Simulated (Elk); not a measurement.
**NiTe2 (Melonite): which magnetic order is lowest**

Does NiTe2 (Melonite) prefer parallel or opposed moments, or none?

Method: PBE; all-electron APW+lo, Dirac cores, scalar-relativistic bands, in Elk 11.2.3 (patched build).

The database entry behind the starting cell differs from later determinations by our own check (c about 0.7 % long), so it need not match the best structure at ambient conditions.

## (1) The starting structure

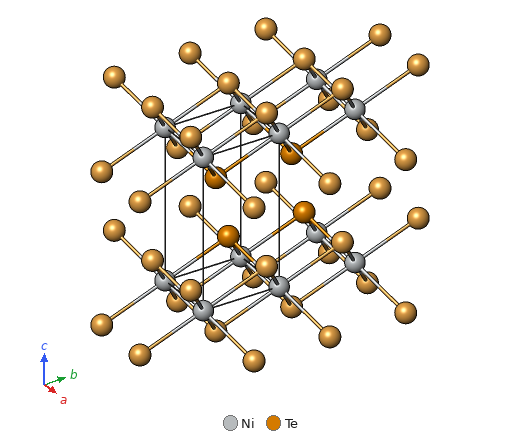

The starting structure, seen slightly off an axis (nickel light grey, tellurium orange). 1×2×1 cells are drawn. Some periodic images of atoms are drawn too.

Structure file:

```cif
data_structure
_symmetry_space_group_name_H-M 'P-3m1'
_symmetry_Int_Tables_number 164
_cell_length_a 3.8610
_cell_length_b 3.8610
_cell_length_c 5.2970
_cell_angle_alpha 90.000
_cell_angle_beta 90.000
_cell_angle_gamma 120.000
_cell_volume 68.38
loop_
_atom_site_label
_atom_site_type_symbol
_atom_site_symmetry_multiplicity
_atom_site_Wyckoff_symbol
_atom_site_fract_x
_atom_site_fract_y
_atom_site_fract_z
_atom_site_occupancy
Ni1 Ni 1 a 0.00000 0.00000 0.00000 1
Te1 Te 2 d 0.33333 0.66667 0.25000 1
```

## (2) Start 1: ferro +

The parallel start comes first: it fits the smallest cell, keeps the most symmetry and shows whether parallel moments form.

The last three numbers of an atom's line are a seed field in its sphere. It points against the wanted moment and shrinks by the factor reducebf each loop.

Input file elk.in:

```
tasks
  0
  33
  73

xctype
  20

reducebf
  0.6

epsengy
  1e-05

maxscl
  100

rgkmax
  7.0

nempty
  12

swidth
  0.003

lmaxi
  3

spinpol
  .true.

sppath
  './'

avec
  7.29623256718 0.00000000000 0.00000000000
  -3.64811628359 6.31872275508 0.00000000000
  0.00000000000 0.00000000000 10.00987928214

atoms
  2
  'Ni.in'
  1
  0.0000000000 0.0000000000 0.0000000000   0.000000 0.000000 -0.150000
  'Te.in'
  2
  0.3333333333 0.6666666667 0.2500000000   0.000000 0.000000 0.000000
  0.6666666667 0.3333333333 0.7500000000   0.000000 0.000000 0.000000

ngridk
  6 6 6

plot3d
  0 0 0
  1 0 0
  0 1 0
  0 0 1
  20 20 27
```

The run is started by

```bash
> OMP_NUM_THREADS=2 elk
```

Numbers of over 12 decimals in the logs are rounded to 6 here.

What it wrote:

```text
Info(gndstate): no moment of its own; a second start begins; STATE.OUT holds the state before
Info(gndstate): the second start gave no lower state; one of another order, or behind a
 stronger field, isn't excluded
Warning(gndstate): core states of species 1 leak from the muffin-tin :   0.4125402660E-03
Warning(gndstate): core states of species 2 leak from the muffin-tin :   0.6154427791E-03

--- INFO.OUT ---
┌─────────────────────────┐
│ Elk code version 11.2.3 │
└─────────────────────────┘

All units are atomic (Hartree, Bohr, etc.)

┌─────────────────────────────────────────────────┐
│ Ground-state run starting from atomic densities │
└─────────────────────────────────────────────────┘

Lattice vectors :
   7.296232567       0.000000000       0.000000000
  -3.648116284       6.318722755       0.000000000
   0.000000000       0.000000000       10.00987928

Reciprocal lattice vectors :
  0.8611547466      0.4971879247      -0.000000000
   0.000000000      0.9943758495       0.000000000
   0.000000000      -0.000000000      0.6276984097

Unit cell volume      :    461.4841708
Brillouin zone volume :   0.5375053559

Muffin-tin inner radius fraction :   0.1000000000E-01

Nuclei treated as point charges

Species : 1 (Ni)
 parameters loaded from : Ni.in
 name : nickel
 nuclear charge    :   -28.00000000
 electronic charge :    28.00000000
 atomic mass :    106991.5231
 muffin-tin radius :    2.327870613
 number of radial points in muffin-tin :    993
 inner part over the whole radius :   0.9877137214E-02
 number on inner part of muffin-tin    :    700
 approximate nuclear radius :   0.7325707712E-04
 number of mesh points to nuclear radius :    335
 atomic positions (lattice), magnetic fields (Cartesian) :
  1 :   0.00000000  0.00000000  0.00000000    0.00000000  0.00000000 -0.15000000

Species : 2 (Te)
 parameters loaded from : Te.in
 name : tellurium
 nuclear charge    :   -52.00000000
 electronic charge :    52.00000000
 atomic mass :    232600.5708
 muffin-tin radius :    2.521859831
 number of radial points in muffin-tin :   1193
 inner part over the whole radius :   0.9945450923E-02
 number on inner part of muffin-tin    :    850
 approximate nuclear radius :   0.8944870508E-04
 number of mesh points to nuclear radius :    431
 atomic positions (lattice), magnetic fields (Cartesian) :
  1 :   0.33333333 -0.33333333  0.25000000    0.00000000  0.00000000  0.00000000
  2 :  -0.33333333  0.33333333 -0.25000000    0.00000000  0.00000000  0.00000000

Total number of atoms per unit cell :    3
Total muffin-tin volume :    187.2038215
 ratio of muffin-tin to unit cell volume :   0.4056559973

Spin treatment :
 spin-polarised
 global magnetic field (Cartesian) :    0.000000000       0.000000000       0.000000000
 collinear magnetisation in z-direction

Number of Bravais lattice symmetries :   24
Number of crystal symmetries         :   12
Crystal has inversion symmetry
Real symmetric eigensolver will be used

k-point grid :      6     6     6
k-point offset :    0.000000000       0.000000000       0.000000000
k-point set is reduced with full crystal symmetry group
Total number of k-points :       34

Muffin-tin radius times maximum |G+k| :    7.000000000
 using average radius
Maximum |G+k| for APW functions       :    2.848774717
Maximum (1/2)|G+k|²                   :    4.057758694
Maximum |G| for potential and density :    12.00000000
Constant for pseudocharge density :    8
 order of it for each species :   15  15
 order of it for pair densities of each species (exact exchange by exxq0 0: 15) :    8  10
Radial integration step length :    1

G-vector grid sizes :     28    28    40
Number of G-vectors :    13443

Maximum angular momentum used for
 APW functions            :    8
 outer part of muffin-tin :    6
 inner part of muffin-tin :    3

Total nuclear charge    :   -132.0000000
Total core charge       :    84.00000000
Total valence charge    :    48.00000000
Total excess charge     :    0.000000000
Total electronic charge :    132.0000000

Effective Wigner radius, rₛ :   0.9415240605

Number of empty states         :     36
Total number of valence states :    122
Total number of core states    :     84

Third-order local-orbitals added for an l without core states : T
Total number of local-orbitals :     52

Exchange-correlation functional :     20     0     0
 Perdew-Burke-Ernzerhof, Phys. Rev. Lett. 77, 3865 (1996)
 gradient requirement :    1
 generalised gradient approximation (GGA)

Smearing type :    3
 Fermi-Dirac
Smearing width :   0.3000000000E-02
Effective electronic temperature (K) :    947.3250744

Mixing type :    3
 Broyden mixing, J. Phys. A: Math. Gen. 17, L317 (1984)

Kohn-Sham potential initialised from atomic data

┌──────────────────────────────┐
│ Self-consistent loop started │
└──────────────────────────────┘

┌─────────────────┐
│ Loop number : 1 │
└─────────────────┘

Energies :
 Fermi                       :     0.129817
 sum of occupied eigenvalues :     -9143.3378668500
 electron kinetic            :      15926.496195420
 core electron kinetic       :      15427.270939294
 Coulomb                     :     -30624.956976424
 Coulomb potential           :     -24498.513796869
 nuclear-nuclear             :     -1575.2346395597
 electron-nuclear            :     -33634.567089957
 Hartree                     :      4584.8447530924
 Madelung                    :     -18375.700077990
 xc potential                :     -571.29102540978
 xc effective B-field        :    -0.53856224164020E-02
 external B-field            :      0.000000
 exchange                    :     -409.75782429954
 correlation                 :     -7.003559
 electron entropic           :    -0.11694064901566E-02
 total energy                :     -15115.223333934
 (external B-field energy excluded from total)

Density of states at Fermi energy :    37.94588299
 (states/Hartree/unit cell)

Estimated indirect band gap :   0.2291054601E-02
 from k-point 31 to k-point 4
Estimated direct band gap   :   0.3864082357E-02
 at k-point 31

Charges :
 core                        :    84.00000000
 valence                     :    48.00000000
 interstitial                :    5.210075731
 muffin-tins (core leakage)
  species : 1 (Ni)
   atom 1                    :    28.09492008     (  0.3937733305E-03)
  species : 2 (Te)
   atom 1                    :    49.34750210     (  0.6349697789E-03)
   atom 2                    :    49.34750210     (  0.6349697789E-03)
 total in muffin-tins        :    126.7899243
 total calculated charge     :    131.9974530
 total charge                :    132.0000000
 error                       :   0.2546998806E-02

Moments :
 interstitial                :  -0.5559188373E-01
 muffin-tins
  species : 1 (Ni)
   atom 1                    :   0.4154853661
  species : 2 (Te)
   atom 1                    :  -0.2022376542E-01
   atom 2                    :  -0.2022376542E-01
 total in muffin-tins        :   0.3750378352
 total moment                :   0.3194459515

┌─────────────────┐
│ Loop number : 2 │
└─────────────────┘

Energies :
 Fermi                       :     0.131615
 sum of occupied eigenvalues :     -9143.0858337033
 electron kinetic            :      15926.977470820
 core electron kinetic       :      15427.612725942
 Coulomb                     :     -30624.508826961
 Coulomb potential           :     -24499.026408524
 nuclear-nuclear             :     -1575.2346395597
 electron-nuclear            :     -33633.152744910
 Hartree                     :      4583.8785575096
 Madelung                    :     -18374.995622699
 xc potential                :     -571.00737713676
 xc effective B-field        :    -0.58872036261312E-02
 external B-field            :      0.000000
 exchange                    :     -409.70030130926
 correlation                 :     -7.002893
 electron entropic           :    -0.11855689571697E-02
 total energy                :     -15114.235736421
 (external B-field energy excluded from total)

Density of states at Fermi energy :    38.41325008
 (states/Hartree/unit cell)

Estimated indirect band gap :   0.2816346013E-02
 from k-point 13 to k-point 30
Estimated direct band gap   :   0.3791064411E-02
 at k-point 31

Charges :
 core                        :    84.00000000
 valence                     :    48.00000000
 interstitial                :    5.229525636
 muffin-tins (core leakage)
  species : 1 (Ni)
   atom 1                    :    28.04492014     (  0.3962017239E-03)
  species : 2 (Te)
   atom 1                    :    49.36277711     (  0.6343824801E-03)
   atom 2                    :    49.36277711     (  0.6343824801E-03)
 total in muffin-tins        :    126.7704744
 total calculated charge     :    131.9974577
 total charge                :    132.0000000
 error                       :   0.2542273318E-02

Moments :
 interstitial                :  -0.5928369176E-01
 muffin-tins
  species : 1 (Ni)
   atom 1                    :   0.4360241407
  species : 2 (Te)
   atom 1                    :  -0.2275398171E-01
   atom 2                    :  -0.2275398171E-01
 total in muffin-tins        :   0.3905161773
 total moment                :   0.3312324856

RMS change in Kohn-Sham potential (target) :    3.399412083     (  0.1000000000E-05)
Absolute change in total energy (target)   :   0.9875975127     (  0.1000000000E-04)

[... loops 3 to 35 left out ...]

┌──────────────────┐
│ Loop number : 36 │
└──────────────────┘

Energies :
 Fermi                       :     0.274188
 sum of occupied eigenvalues :     -9126.0356392522
 electron kinetic            :      15920.875255837
 core electron kinetic       :      15426.630974609
 Coulomb                     :     -30619.524782697
 Coulomb potential           :     -24504.272748220
 nuclear-nuclear             :     -1575.2346395597
 electron-nuclear            :     -33617.621131914
 Hartree                     :      4573.3309887769
 Madelung                    :     -18367.388408587
 xc potential                :     -542.63814686882
 xc effective B-field        :    -0.10926528397864E-10
 external B-field            :      0.000000
 exchange                    :     -409.01058262538
 correlation                 :     -6.992876
 electron entropic           :    -0.11451436179853E-02
 total energy                :     -15114.654131105
 (external B-field energy excluded from total)

Density of states at Fermi energy :    37.19379570
 (states/Hartree/unit cell)

Estimated indirect band gap :   0.3442497110E-02
 from k-point 6 to k-point 23
Estimated direct band gap   :   0.9709726812E-02
 at k-point 23

Charges :
 core                        :    84.00000000
 valence                     :    48.00000000
 interstitial                :    5.425272565
 muffin-tins (core leakage)
  species : 1 (Ni)
   atom 1                    :    27.19364365     (  0.4125402650E-03)
  species : 2 (Te)
   atom 1                    :    49.69054189     (  0.6154427781E-03)
   atom 2                    :    49.69054189     (  0.6154427781E-03)
 total in muffin-tins        :    126.5747274
 total calculated charge     :    131.9975861
 total charge                :    132.0000000
 error                       :   0.2413927515E-02

Moments :
 interstitial                :   0.9767650650E-06
 muffin-tins
  species : 1 (Ni)
   atom 1                    :  -0.1741136077E-04
  species : 2 (Te)
   atom 1                    :   0.1847272358E-05
   atom 2                    :   0.1847272358E-05
 total in muffin-tins        :  -0.1371681605E-04
 total moment                :  -0.1274005099E-04

RMS change in Kohn-Sham potential (target) :   0.2361977885E-06 (  0.1000000000E-05)
Absolute change in total energy (target)   :   0.4081284715E-05 (  0.1000000000E-04)

Convergence targets achieved

┌──────────────────┐
│ Loop number : 37 │
└──────────────────┘

Energies :
 Fermi                       :     0.274188
 sum of occupied eigenvalues :     -9126.0356391793
 electron kinetic            :      15920.875255438
 core electron kinetic       :      15426.630974659
 Coulomb                     :     -30619.524782202
 Coulomb potential           :     -24504.272748675
 nuclear-nuclear             :     -1575.2346395597
 electron-nuclear            :     -33617.621130458
 Hartree                     :      4573.3309878161
 Madelung                    :     -18367.388407864
 xc potential                :     -542.63814594280
 xc effective B-field        :    -0.10835680168651E-10
 external B-field            :      0.000000
 exchange                    :     -409.01058256692
 correlation                 :     -6.992876
 electron entropic           :    -0.11451436489853E-02
 total energy                :     -15114.654130949
 (external B-field energy excluded from total)

Density of states at Fermi energy :    37.19379711
 (states/Hartree/unit cell)

Estimated indirect band gap :   0.3442501005E-02
 from k-point 6 to k-point 23
Estimated direct band gap   :   0.9709730023E-02
 at k-point 23

Charges :
 core                        :    84.00000000
 valence                     :    48.00000000
 interstitial                :    5.425272585
 muffin-tins (core leakage)
  species : 1 (Ni)
   atom 1                    :    27.19364359     (  0.4125402660E-03)
  species : 2 (Te)
   atom 1                    :    49.69054191     (  0.6154427791E-03)
   atom 2                    :    49.69054191     (  0.6154427791E-03)
 total in muffin-tins        :    126.5747274
 total calculated charge     :    131.9975861
 total charge                :    132.0000000
 error                       :   0.2413927508E-02

Moments :
 interstitial                :   0.9749708020E-06
 muffin-tins
  species : 1 (Ni)
   atom 1                    :  -0.1733865489E-04
  species : 2 (Te)
   atom 1                    :   0.1841263043E-05
   atom 2                    :   0.1841263043E-05
 total in muffin-tins        :  -0.1365612881E-04
 total moment                :  -0.1268115801E-04

┌──────────────────────────────┐
│ Self-consistent loop stopped │
└──────────────────────────────┘

Warning : core states of species 1 leak from the muffin-tin :   0.4125402660E-03

Warning : core states of species 2 leak from the muffin-tin :   0.6154427791E-03

Wrote STATE.OUT
```

Wall time 6.2 min (2 threads of Arm Neoverse V2, shared host); peak memory 0.28 GiB.

The moments died away, and this build then starts once more from a stronger push, within the same count of loops. That gave no lower state.

The spin moment in the muffin-tin sphere vanishes on all atoms.

Numbers from this step:

* final state: non-magnetic

After 37 cycles the seed has died away: no moment is left.

## (3) Start 2: antiferro q=(0,0,1/2) +-

Reversing part of the moments tests the sign of the couplings between them.

This order needs a doubled cell of 6 atoms. Its mesh is chosen so that both cells sample the same points.

Input file elk.in:

```
tasks
  0

xctype
  20

reducebf
  0.6

epsengy
  1e-05

maxscl
  100

rgkmax
  7.0

nempty
  12

swidth
  0.003

lmaxi
  3

spinpol
  .true.

sppath
  './'

avec
  7.29623256718 0.00000000000 0.00000000000
  -3.64811628359 6.31872275508 0.00000000000
  0.00000000000 0.00000000000 20.01975856429

atoms
  2
  'Ni.in'
  2
  0.0000000000 0.0000000000 0.0000000000   0.000000 0.000000 -0.150000
  0.0000000000 0.0000000000 0.5000000000   0.000000 0.000000 0.150000
  'Te.in'
  4
  0.3333333333 0.6666666667 0.1250000000   0.000000 0.000000 0.000000
  0.3333333333 0.6666666667 0.6250000000   0.000000 0.000000 0.000000
  0.6666666667 0.3333333333 0.3750000000   0.000000 0.000000 0.000000
  0.6666666667 0.3333333333 0.8750000000   0.000000 0.000000 0.000000

ngridk
  6 6 3
```

The run is started by

```bash
> OMP_NUM_THREADS=2 elk
```

What it wrote:

```text
┌─────────────────────────┐
│ Elk code version 11.2.3 │
└─────────────────────────┘

All units are atomic (Hartree, Bohr, etc.)

┌─────────────────────────────────────────────────┐
│ Ground-state run starting from atomic densities │
└─────────────────────────────────────────────────┘

Lattice vectors :
   7.296232567       0.000000000       0.000000000
  -3.648116284       6.318722755       0.000000000
   0.000000000       0.000000000       20.01975856

Species : 1 (Ni)
 muffin-tin radius :    2.327870613
 atomic positions (lattice), magnetic fields (Cartesian) :
  1 :   0.00000000  0.00000000  0.00000000    0.00000000  0.00000000 -0.15000000
  2 :   0.00000000  0.00000000  0.50000000    0.00000000  0.00000000  0.15000000

Species : 2 (Te)
 muffin-tin radius :    2.521859831
 atomic positions (lattice), magnetic fields (Cartesian) :
  1 :   0.33333333 -0.33333333  0.12500000    0.00000000  0.00000000  0.00000000
  2 :   0.33333333 -0.33333333 -0.37500000    0.00000000  0.00000000  0.00000000
  3 :  -0.33333333  0.33333333  0.37500000    0.00000000  0.00000000  0.00000000
  4 :  -0.33333333  0.33333333 -0.12500000    0.00000000  0.00000000  0.00000000

Total number of atoms per unit cell :    6
Total muffin-tin volume :    374.4076431
 ratio of muffin-tin to unit cell volume :   0.4056559973

Spin treatment :
 spin-polarised
 global magnetic field (Cartesian) :    0.000000000       0.000000000       0.000000000
 collinear magnetisation in z-direction

Number of Bravais lattice symmetries :   24
Number of crystal symmetries         :   24
Crystal has inversion symmetry
Real symmetric eigensolver will be used

k-point grid :      6     6     3
k-point offset :    0.000000000       0.000000000       0.000000000
k-point set is reduced with full crystal symmetry group
Total number of k-points :       17

Muffin-tin radius times maximum |G+k| :    7.000000000
 using average radius
Maximum |G+k| for APW functions       :    2.848774717
Maximum (1/2)|G+k|²                   :    4.057758694
Maximum |G| for potential and density :    12.00000000
Constant for pseudocharge density :    8
 order of it for each species :   15  15
 order of it for pair densities of each species (exact exchange by exxq0 0: 15) :    8  10
Radial integration step length :    1

G-vector grid sizes :     28    28    80
Number of G-vectors :    26873

Maximum angular momentum used for
 APW functions            :    8
 outer part of muffin-tin :    6

Number of empty states         :     72
Total number of valence states :    242
Total number of core states    :    168

Third-order local-orbitals added for an l without core states : T
Total number of local-orbitals :    104

Exchange-correlation functional :     20     0     0
 Perdew-Burke-Ernzerhof, Phys. Rev. Lett. 77, 3865 (1996)
 gradient requirement :    1
 generalised gradient approximation (GGA)

Smearing type :    3
 Fermi-Dirac
Smearing width :   0.3000000000E-02
Effective electronic temperature (K) :    947.3250744

Mixing type :    3
 Broyden mixing, J. Phys. A: Math. Gen. 17, L317 (1984)

Kohn-Sham potential initialised from atomic data

┌──────────────────────────────┐
│ Self-consistent loop started │
└──────────────────────────────┘

[... earlier loops left out ...]

┌──────────────────┐
│ Loop number : 18 │
└──────────────────┘

[key lines of the parts left out:]
total energy                :     -30229.308278978
```

Wall time 7.5 min (2 threads); peak memory 0.41 GiB.

The run was cut off at its time limit.

It was cut off while still iterating. More time helps where the residual falls; where it has stalled, the mixing must change.

After 17 loops the RMS change of the potential stands at 2e-06 Ha, still falling.

[end of part 1 of 2]

[Logs and program files are shortened in this print: banners, set-up blocks, solver, clock and traceback lines can be left out without a mark of their own.]

[Logs are printed without paths, hosts, clocks, repeated set-up lines and the standing remarks that a program may print on its own settings, such as how far it seeks lower states.]

[Hosts, paths, dates, database ids (printed as entryN), source tags and the programs' standing remarks are cut or masked in the printed files.]

[Where a cell is said to come from a database of computed structures, the database is the Materials Project.]
